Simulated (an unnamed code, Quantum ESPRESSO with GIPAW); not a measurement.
## Li2O: NMR parameters from first principles

Wanted: NMR shieldings for each site of Li2O.

**The experiment to be reproduced.** 6Li isotropic shift 2.8 ppm, in “The Effect of Disorder on Endogenous MAS-DNP: Study of Silicate Glasses and Crystals” (Thomas et al., J. Phys. Chem. C (2023); PMC10009812), quoting earlier work. Shifts are on the scales named with the reference lines below.

Calculated with Quantum ESPRESSO with GIPAW 8.0dev (patched build); DFT, PBE, plane-wave PAW (pslibrary 1.0.0 recipes), scalar-relativistic, GIPAW; a patched development version of the program.

Most raw output is cut from this account.

## 1. Set-up

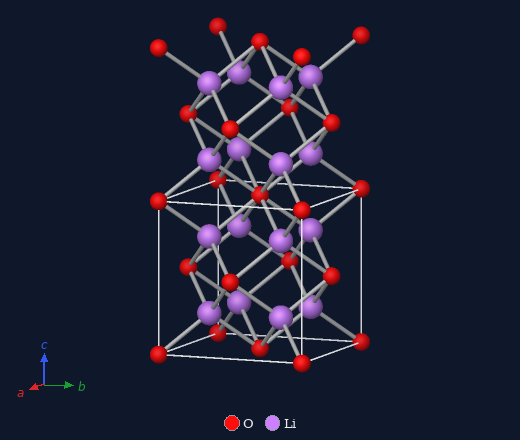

The starting structure, seen slightly off an axis (oxygen red, lithium purple). 1×1×2 cells are drawn. This picture shows the conventional cell, with its axes. Some periodic images of atoms are drawn too.

The cell is an entry of the Crystallography Open Database.

## 2. Self-consistent run

First the ground state. The response equations take the occupied wavefunctions as exact, so conv_thr is set much tighter than for an energy. No empty states are asked for: the response is solved without them. The mesh has a spacing of 0.40 Å⁻¹ at most. The PAW files were made with ld1.x from the pslibrary 1.0.0 recipes, with GIPAW reconstruction switched on.

The input, scf.in:

```
&control
  calculation = 'scf'
  prefix = 'x'
  outdir = './tmp/'
  pseudo_dir = './'
/
&system
  ibrav = 0
  nat = 3
  ntyp = 2
  ecutwfc = 55
  ecutrho = 330
  nbnd = 6
/
&electrons
  conv_thr = 1.0d-10
  mixing_beta = 0.7
  electron_maxstep = 100
/
ATOMIC_SPECIES
  O 15.999 O.pbe-n-kjpaw_psl.1.0.0-gipaw.UPF
  Li 6.940 Li.pbe-sl-kjpaw_psl.1.0.0-gipaw.UPF
CELL_PARAMETERS angstrom
  0.00000000 2.30500000 2.30500000
  2.30500000 0.00000000 2.30500000
  2.30500000 2.30500000 0.00000000
ATOMIC_POSITIONS crystal
  O 0.00000000 0.00000000 0.00000000
  Li 0.75000000 0.75000000 0.75000000
  Li 0.25000000 0.25000000 0.25000000
K_POINTS automatic
  6 6 6 0 0 0
```

Launch:

```console
$ mpirun -np 4 pw.x -nk 4 -in scf.in > scf.out
```

Elapsed: 7.9 s, on 4 MPI ranks of Arm Neoverse V1, shared host; peak memory 0.25 GiB; 31 s of CPU time.

It converged in 53 cycles to an estimated accuracy of 1e-11 Ry, on 16 irreducible k-points.

## 3. GIPAW: job nmr

The job finds the current that a weak uniform field induces (applied as a long wave, q_gipaw) and the field that this current makes at each nucleus. On atoms with p or d valence electrons much of the paramagnetic part arises close to the nucleus, where the PAW partial waves rebuild the true states. pawproj makes the reconstruction use the PAW data sets' own projectors.

The input, nmr.in:

```
&inputgipaw
  job = 'nmr'
  prefix = 'x'
  tmp_dir = './tmp/'
  restart_mode = 'from_scratch'
  verbosity = 'low'
  q_gipaw = 0.01
  spline_ps = .true.
  conv_threshold = 1.0d-14
  use_nmr_macroscopic_shape = .false.
  pawproj(1) = .true.
  pawproj(2) = .true.
/
```

Launch:

```console
$ mpirun -np 4 gipaw.x -in nmr.in > nmr.out
```

The job ended after 24 s (4 MPI ranks; peak memory 0.2 GiB; 97 s of CPU time).

The f-sum rule is met to 0.0010 of 9.4 (0.01 %). Converged shieldings require that this miss be small, but a small miss does not prove them.

From the symmetric part of each tensor, with principal values σ11 ≤ σ22 ≤ σ33: σ_iso is their mean, the span is σ33 − σ11 and the skew 3(σ_iso − σ22)/span. (gipaw.x prints an anisotropy in another convention.)

```csv
site,atom no.,atoms in cell,σ_iso (ppm),span (ppm),skew
O,1,1,204.3,0.0,-
Li,2,2,77.58,0.00,-
```

The macroscopic shape term is switched off. For a spherical sample the valence susceptibility of this run would add about 6 ppm to every site, a rough estimate, since the susceptibility converges slowly and lacks part of the PAW terms. Differences within the crystal don't depend on it, but shieldings of different compounds can't be compared to better than a few ppm without it.

O and Li sit on cubic site symmetry, where the tensor must be isotropic.

How the isotropic values are made up (ppm). The core part is that of the free atom's core; bare is the current of the smooth valence states; the last two are what the PAW spheres add to the diamagnetic and the paramagnetic current:

| site | core | bare | reconstruction, dia | reconstruction, para |
| --- | --- | --- | --- | --- |
| O | 271.1 | 56.3 | 17.5 | -140.5 |
| Li | 0.0 | 11.7 | 69.1 | -3.2 |

## 4. Sites, surroundings and shifts

A shielding is counted from the bare nucleus and a shift from a reference compound, with the opposite sign. Here the reference is a mean over several measured solids, with the slope held at one.

Reference lines, from the same functional and files: 7Li: δ = (88.36 − σ), zero at aqueous Li+, fitted to 4 measured values, from Li2S, LiBr, LiCl and LiF, with a scatter of 1.00 ppm r.m.s. (this compound left out), with σ taken with the shape term of a sphere (6.5 ppm here). Kinds of site that fitted badly were split off after the misses were seen, so the scatter is that of the points kept.

Covalently bonded atoms count as neighbours within 1.18 times the sum of their radii. Otherwise a cation's neighbours lie within 1.2 times its shortest bond (1.3 for large cations, each anion's radius taken off where they differ), and an anion's are the cations that count it.

```
site  atom no.  atoms in cell  surroundings  bonds (Å)  δ_iso (ppm)
   O         1              1  bound to Li8      1.996            -
  Li         2              2          LiO4      1.996         4.32
```

## 5. Cost against result

Each row names what was changed: another mesh tests the sampling of the zone; the other centring of the mesh tests the sampling; another cell volume at fixed fractional coordinates shows the pull of bond length; another functional shows how far the paramagnetic term hangs on the exchange-correlation form.

Changes of σ_iso (ppm) against the run above (PBE, cutoffs 55 and 330 Ry, mesh 6×6×6, 2.1 min). Times are CPU times of pw.x and gipaw.x together, on 4 MPI ranks of Arm Neoverse V1, shared host; on a shared host they are rough. A run is marked as doubtful where the f-sum miss passes 0.015 electrons, or that much for each three atoms in larger cells (with Tl, Pb, Hg, Bi or Sn a third of that, or a mesh spacing over 0.26 Å⁻¹), or where the susceptibility is unphysically large.

```
                run  CPU time  f-sum miss      O     Li
         mesh 8×8×8   3.5 min      3.0e-4   +0.2  +0.00
       mesh shifted   3.7 min      3.0e-4   +0.3  +0.00
     volume × 0.960     2 min      0.0010   +2.5  -0.44
             revPBE   2.2 min      0.0012   +7.1  +0.56
mesh 3×3×3 (marked)      44 s        0.11  -29.5  -0.26
```

The largest move is -29.5 ppm, on O, from mesh 3×3×3.

## 6. A run with a fault

For contrast, the same job on a spoilt input.

Changes to nmr.in since step 3:

```diff
@@ -1,3 +1,3 @@
 &inputgipaw
-  job = 'nmr'
+  job = 'shielding'
   prefix = 'x'
```

The job ended after 0.84 s (4 MPI ranks; peak memory 0.19 GiB).

The program stopped with an error: Error in routine gipaw_main: wrong or undefined job in input. The fault: an unknown job. 

## 7. Comparison with the measured values

```
                 quantity  site  measured  calculated  difference
6Li isotropic shift (ppm)    Li       2.8        4.32       +1.52
```

## 8. Outcome

```json
{
 "7Li shift": "4.32 ppm",
 "17O shielding without shape term": "204.3 ppm"
}
```

7Li has one site (LiO4), with isotropic shift 4.32 ppm. Verdict on the shifts: 7Li good, missed by 1.6 ppm at most, 1.5 times the scatter of its line. Going to mesh 8×8×8 changes no isotropic shielding by more than 0.25 ppm, so the main run is converged in that respect. A higher cutoff was not carried through on these files. The largest change with the functional is 7.1 ppm in absolute shielding; part of that drops out once each functional has its own reference line. This build of gipaw.x prints that it is not audited and that its numbers are no references by themselves. It also reports spline_ps as false although the input sets it; why was not traced. pw.x warned of eigenvalues not converged in some cycles of 6 ground-state runs, which then met the threshold.

[Logs are printed without paths, hosts, clocks, repeated set-up lines and the standing remarks that a program may print on its own settings, such as how far it seeks lower states.]

[Hosts, paths, dates, database ids (printed as entryN), source tags and the programs' standing remarks are cut or masked in the printed files.]

[Where no reference line passes its bar on scatter, no shift is given, so a measured shift of this compound may stand uncompared.]
